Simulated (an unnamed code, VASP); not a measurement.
# Al2ZnO4 (Gahnite) in two plane-wave programs

Wanted: the spread between two codes on one cell, functional and k mesh. The cell is taken from a series of runs on this material, whose earlier steps may have relaxed or scaled it; both programs get it as it stands.

Program: the unnamed code. Level of theory: plane waves, with VASP 6.6.1 beside it; G0W0 gap at LDA. Results are calculated unless marked as measured.

### 1. The structure

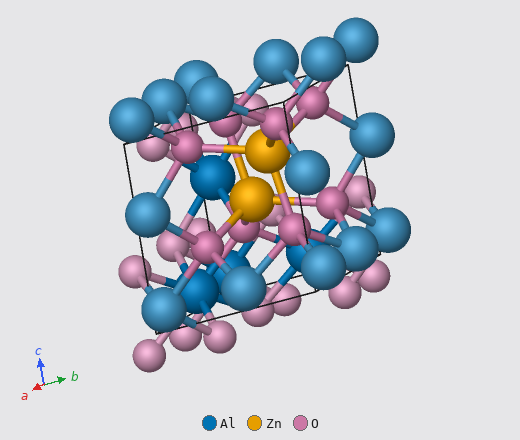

The cell as given, slightly off an axis (aluminium blue, zinc orange, oxygen pink). Some periodic images of atoms are drawn too.

### 2. The unnamed code: G0W0 gap, LDA

The unnamed code runs on its PAW soft_1 files.

Quasiparticle shifts depend on high empty states and on the cores, so they are the hardest test of two PAW sets.

input.yaml

```yaml
crystal:
  lattice:
    - [0.0, 4.0427, 4.0427]
    - [4.0427, 0.0, 4.0427]
    - [4.0427, 4.0427, 0.0]
  atoms:
    - { symbol: Al, position: [0.125, 0.125, 0.125] }
    - { symbol: Al, position: [0.625, 0.125, 0.125] }
    - { symbol: Al, position: [0.125, 0.125, 0.625] }
    - { symbol: Al, position: [0.125, 0.625, 0.125] }
    - { symbol: Zn, position: [0.75, 0.75, 0.75] }
    - { symbol: Zn, position: [0.5, 0.5, 0.5] }
    - { symbol: O, position: [0.8894, 0.8894, 0.8894] }
    - { symbol: O, position: [0.9182, 0.3606, 0.3606] }
    - { symbol: O, position: [0.8894, 0.8894, 0.3318] }
    - { symbol: O, position: [0.3606, 0.9182, 0.3606] }
    - { symbol: O, position: [0.3318, 0.8894, 0.8894] }
    - { symbol: O, position: [0.3606, 0.3606, 0.3606] }
    - { symbol: O, position: [0.8894, 0.3318, 0.8894] }
    - { symbol: O, position: [0.3606, 0.3606, 0.9182] }
kpoints:
  mp_grid: { grid: [2, 2, 2] }
hamiltonian:
  xc: lda
  pseudopotentials: { kind: paw, paw: { folder: soft_1 }, xc_functional: pbe }
scf:
  occupations: { method: fixed }
gw:
  n_empty_bands: 336
  ecut_chi: 108
  qp_bands: [v4, c4]
  qp_kpoints: band_edges
  screening: { model: contour_deformation }
```

Run with:

```
dft run input.yaml --threads 3 --pin off --max-ram 92160MiB --backend cuda --events-out ev --progress --plain --runs-dir out --devices 1 --max-vram 13GiB
```

Numbers of over 12 decimals in the logs are rounded to 6 here.

Log:

```text
GPUs: using 1 of 1 available (devices: 1).
Engine: dft, x86_64-unknown-linux-gnu
Pseudopotentials: kind: paw
Pseudopotential: Al, paw, valence charge 3, recommended cutoff 420 eV (normal), soft_1/Al.paw
Pseudopotential: Zn, paw, valence charge 12, recommended cutoff 420 eV (normal), soft_1/Zn.paw
Pseudopotential: O, paw, valence charge 6, recommended cutoff 420 eV (normal), soft_1/O.paw
Functional definition: SPW92
  exchange = slater_x
  correlation = pw_c
device memory: the entry about to start is reckoned to put 2.9 GiB on a device that reports 46.2 GiB free (of which the cap on the GPU budget leaves the run 13.0 GiB)
GPU FFT provider: cuFFT
GPU libraries: cuBLAS 13.8.2, cuFFT 12.4.0, cuSOLVER 12.3.4
Crystal: 14 atoms, lattice volume = 132.143 Å³
Basis set: ecut = 420 eV, 2637 PW (Γ)
Bands: 56, of which v1, the nominal top of the filled ones, is band 42 counted from 1 (41 counted from 0)
Symmetry: 48 space group operations
Space group: Fd-3m (ITA 227), of the structure as read, at distance tolerance 5.1e-5 Å
k-points: 3 of 8
Non-local potential: Al, projectors of the file, l = 0: 2, l = 1: 2, l = 2: 1
Non-local potential: Zn, projectors of the file, l = 0: 2, l = 1: 2, l = 2: 3, l = 3: 1
Non-local potential: O, projectors of the file, l = 0: 2, l = 1: 2, l = 2: 1
PAW form: soft (Blöchl's): semilocal exchange-correlation on the pseudo side does not see the compensation charge
PAW frozen core: Al, regenerated for the run's functional, and the local potential with it (the file was generated under x = pbe(κ = 0.804, μ = 0.219515), c = pbe(β = 0.066725))
PAW frozen core: Zn, regenerated for the run's functional, and the local potential with it (the file was generated under x = pbe(κ = 0.804, μ = 0.219515), c = pbe(β = 0.066725))
PAW frozen core: O, regenerated for the run's functional, and the local potential with it (the file was generated under x = pbe(κ = 0.804, μ = 0.219515), c = pbe(β = 0.066725))
PAW one-centre angular grid: Al, 110 points (default); XC on 64 Gauss nodes
PAW one-centre angular grid: Zn, 590 points (default); XC on 64 Gauss nodes
PAW one-centre angular grid: O, 110 points (default); XC on 64 Gauss nodes
Initial density: superposition of atomic densities (chi_scale 0.1, normalization cell, long waves kept (reshape's long-wave potential 0.23 eV rms))
Initial wavefunctions: pseudopotential atomic-orbital guess
GPU buffer pool allocated for 64000 grid points (all kernels)
GPU transforms: local potential and band sums: pruned to the plane-wave sphere, on 40×40×40
Functional: x = slater, c = lda
SCF iter   1: F=—  HF=-13009.594430 eV  |F-HF|=—  |Δ(HF+E_count)|=         —  Δρ=1.24e-1  dr2=1.44e1  ethr=3.10e-3  ⟨swp⟩=5.0  Hψ=588  notcnv=0  defer=33
preconditioner: auto → Resta (q_TF=auto, 2.530 Å⁻¹)  ε∞=4.0  [insulator: Δε(μ)=4.737 eV  Ē_g=17.197 eV  n_scr=26 (ndim 8)  ℏωp=29.6 eV  f_vac=0.000  ε∞_Penn≈4.0]
SCF iter   2: F=—  HF=-13005.162170 eV  |F-HF|=—  |Δ(HF+E_count)|=    4.43e0  Δρ=3.49e-2  dr2=1.15e0  ethr=3.10e-3  ⟨swp⟩=3.0  Hψ=361  notcnv=0  defer=36
SCF iter   3: F=—  HF=-13004.575140 eV  |F-HF|=—  |Δ(HF+E_count)|=   5.87e-1  Δρ=2.01e-2  dr2=4.17e-1  ethr=1.37e-3  ⟨swp⟩=2.0  Hψ=298  notcnv=0  defer=36
SCF iter   4: F=—  HF=-13004.506929 eV  |F-HF|=—  |Δ(HF+E_count)|=   6.82e-2  Δρ=1.04e-2  dr2=6.44e-2  ethr=4.97e-4  ⟨swp⟩=3.0  Hψ=300  notcnv=0  defer=36
SCF iter   5: F=—  HF=-13004.515221 eV  |F-HF|=—  |Δ(HF+E_count)|=   8.29e-3  Δρ=3.70e-3  dr2=7.96e-3  ethr=7.66e-5  ⟨swp⟩=2.7  Hψ=265  notcnv=0  defer=36
SCF iter   6: F=—  HF=-13004.513216 eV  |F-HF|=—  |Δ(HF+E_count)|=   2.00e-3  Δρ=8.52e-4  dr2=4.31e-4  ethr=9.47e-6  ⟨swp⟩=3.0  Hψ=258  notcnv=0  defer=36
SCF iter   7: F=—  HF=-13004.513341 eV  |F-HF|=—  |Δ(HF+E_count)|=   1.24e-4  Δρ=9.54e-5  dr2=8.04e-6  ethr=5.14e-7  ⟨swp⟩=2.0  Hψ=250  notcnv=0  defer=32
SCF iter   8: F=—  HF=-13004.513342 eV  |F-HF|=—  |Δ(HF+E_count)|=   8.30e-7  Δρ=1.59e-5  dr2=3.00e-7  ethr=9.57e-9  ⟨swp⟩=2.0  Hψ=256  notcnv=0  defer=26
SCF iter   9: F=-13004.513342 eV  HF=-13004.513342 eV  |F-HF|=6.08e-9  |Δ(HF+E_count)|=   1.55e-8  Δρ=3.46e-6  dr2=1.36e-8  ethr=1.19e-10  ⟨swp⟩=15.3  Hψ=893  notcnv=0
SCF 1 converged in 9 iterations: F = -13004.513342 eV  dr2 = 1.36e-8
  greatest PAW one-centre occupation: 0.988 electrons in one spin orbital (limit 2), on the Zn atom at site 5 (counted from 0), in its partial waves of l = 2
device memory: the entry about to start is reckoned to put 3.6 GiB on a device that reports 41.4 GiB free (of which the cap on the GPU budget leaves the run 13.0 GiB)
NSCF: frozen V_eff on 3 k-points
the band table was solved once the SCF had ended and its energy, with any forces and stress, was formed, with the checks that follow a solve (656 applications of the Hamiltonian). They found nothing against the state; the energy, forces and stress were not computed again (output.eigenvalues in the input reference)
device memory: the entry about to start is reckoned to put 4.4 GiB on a device that reports 40.9 GiB free (of which the cap on the GPU budget leaves the run 13.0 GiB)
NSCF: frozen V_eff on 3 k-points
G₀W₀ screening: q 1/3
[... further progress lines ...]
device memory: the entry about to start is reckoned to put 0.8 GiB on a device that reports 43.1 GiB free (of which the cap on the GPU budget leaves the run 13.0 GiB)
NSCF: frozen V_eff on 1 k-points
device memory: the entry about to start is reckoned to put 0.8 GiB on a device that reports 43.0 GiB free (of which the cap on the GPU budget leaves the run 13.0 GiB)
NSCF: frozen V_eff on 1 k-points
SCF converged after 9 iterations
Free energy (F): -13004.513342 eV
Harris-Foulkes:  -13004.513342 eV  (|F-HF|=6.08e-9)
Internal energy: -13004.513342 eV  (E = F + TS)
E sigma→0 (E₀):  -13004.513342 eV
Fermi energy:    7.113658 eV
--- Per-component energies (eV) ---
  E_band       = 110.446880
  E_kinetic    = 1763.594573
  E_local      = -6582.901491  (includes V_loc(G=0)·N_el)
  E_nonlocal   = 2128.995831
  E_hartree    = 2493.460511
  E_xc         = -878.094573
  E_vxc        = -958.360817  (∫ρ·V_xc dr)
  E_paw        = -6654.240114  (= ΣΔE_a)
  E_vpaw       = -1227.799787  (= ΣTr[D̂ρ^β])
  E_aug_tail   = 0.006229  (compensation charges beyond the density's cutoff)
  E_ewald      = -5279.446833
  E_core_change = 4.112525  (= ΣΔE_core)
  E_smearing   = -0.000000  (= −TS)
  E_closure    = 0.000000  (closes the sum)
  Σ components = -13004.513342   (vs F -13004.513342, Δ=0.00e0)
--- Band table (eV) ---
  k-point 0: bands = [... 38 lower, 6.5910, 7.1137, 7.1137, 7.1137, 11.1204, 14.2541, 14.7724, 14.7724, ... 10 higher]
  k-point 1: bands = [... 38 lower, 6.7022, 6.7022, 6.8153, 6.8153, 13.2404, 13.4365, 15.3884, 15.8165, ... 10 higher]
  k-point 2: bands = [... 38 lower, 6.3776, 6.3776, 6.5917, 6.5917, 13.9040, 13.9040, 15.9340, 15.9340, ... 10 higher]
--- G₀W₀: contour deformation, 6 samples at zero and on the imaginary axis and 2 off it, 8 q-points, 336 empty bands' worth ---
  eigenvalues of the whole cell's RPA ε∞ on this k-mesh (on a slab, of 1 + 4πα/V) = 3.7178, 3.7178, 3.7178; static W/v taken at q = 0 is 0.268975
  bands read: the sum over 378 bands ends inside a degenerate multiplet in 2 slots, whose members it reads at an even weight; the widest, k=0: bands 378 to 380 (counted from 1) at 1/3 each
  gw.qp_kpoints: band_edges: 3 of 3 stored k-points solved, in 1 pass; an edge of the gap read off the rows below is read off those points alone
    ik  band        ε_KS         Σx   Σc(E_QP)       V_xc       Z   E_QP_lin       E_QP  E_QP is
     0    39      6.5910   -31.1020     5.0445   -24.8970  0.7872     5.4153     5.4305  root
     0    40      7.1137   -30.9398     4.9428   -24.9411  0.7883     6.0459     6.0578  root
     0    41      7.1137   -30.9398     4.9428   -24.9411  0.7883     6.0459     6.0578  root
     0    42      7.1137   -30.9398     4.9428   -24.9411  0.7883     6.0459     6.0578  root
     0    43     11.1204   -10.8628    -3.9750   -16.2286  0.8320    12.5276    12.5112  root
     0    44     14.2541    -9.9372    -4.8177   -16.5941  0.8317    16.1285    16.0932  root
     0    45     14.7724    -8.2642    -4.2581   -13.8481  0.8394    16.1150    16.0982  root
     0    46     14.7724    -8.2642    -4.2581   -13.8481  0.8394    16.1150    16.0982  root
     1    39      6.7022   -31.3433     5.1104   -25.0784  0.7865     5.5328     5.5478  root
     1    40      6.7022   -31.3433     5.1104   -25.0784  0.7865     5.5328     5.5478  root
     1    41      6.8153   -29.9029     4.8619   -23.9930  0.7877     5.7553     5.7673  root
     1    42      6.8153   -29.9029     4.8619   -23.9930  0.7877     5.7553     5.7673  root
     1    43     13.2404   -11.5401    -4.0531   -17.2141  0.8211    14.8864    14.8612  root
     1    44     13.4365   -10.2865    -4.2809   -16.1158  0.8289    15.0081    14.9849  root
     1    45     15.3884    -9.2916    -4.5655   -15.5558  0.8279    17.1181    17.0871  root
     1    46     15.8165    -8.6864    -4.3778   -14.4552  0.8281    17.2284    17.2074  root
     2    39      6.3776   -31.2142     5.1547   -24.8497  0.7856     5.1509     5.1679  root
     2    40      6.3776   -31.2142     5.1547   -24.8497  0.7856     5.1509     5.1679  root
     2    41      6.5917   -30.4989     4.9900   -24.4010  0.7863     5.4701     5.4839  root
     2    42      6.5917   -30.4989     4.9900   -24.4010  0.7863     5.4701     5.4839  root
     2    43     13.9040   -11.4611    -4.1646   -17.3092  0.8190    15.6161    15.5875  root
     2    44     13.9040   -11.4611    -4.1646   -17.3092  0.8190    15.6161    15.5875  root
     2    45     15.9340    -9.6199    -4.3243   -15.4432  0.8223    17.4578    17.4329  root
     2    46     15.9340    -9.6199    -4.3243   -15.4432  0.8223    17.4578    17.4329  root
```

Elapsed: 12 s, on 1 × NVIDIA H100 80GB HBM3 (shared by up to 6 runs) with 3 threads of AMD EPYC 7R13 (Zen 3), shared host; peak memory 1.2 GiB.

In the SCF lines HF is the Harris–Foulkes energy and dr2 the Hartree energy of the density residual, in eV; the loop may stop once dr2 is under the threshold and the program's other checks hold. Hψ counts applications of the Hamiltonian.

(Continued in part 2 of 2.)

[Lines on the potential files, build, host, timing and source positions are cut from VASP's logs without a mark.]

[Logs are printed without paths, hosts, clocks, repeated set-up lines and the standing remarks that a program may print on its own settings, such as how far it seeks lower states.]

[Hosts, paths, dates, database ids (printed as entryN), source tags and the programs' standing remarks are cut or masked in the printed files.]
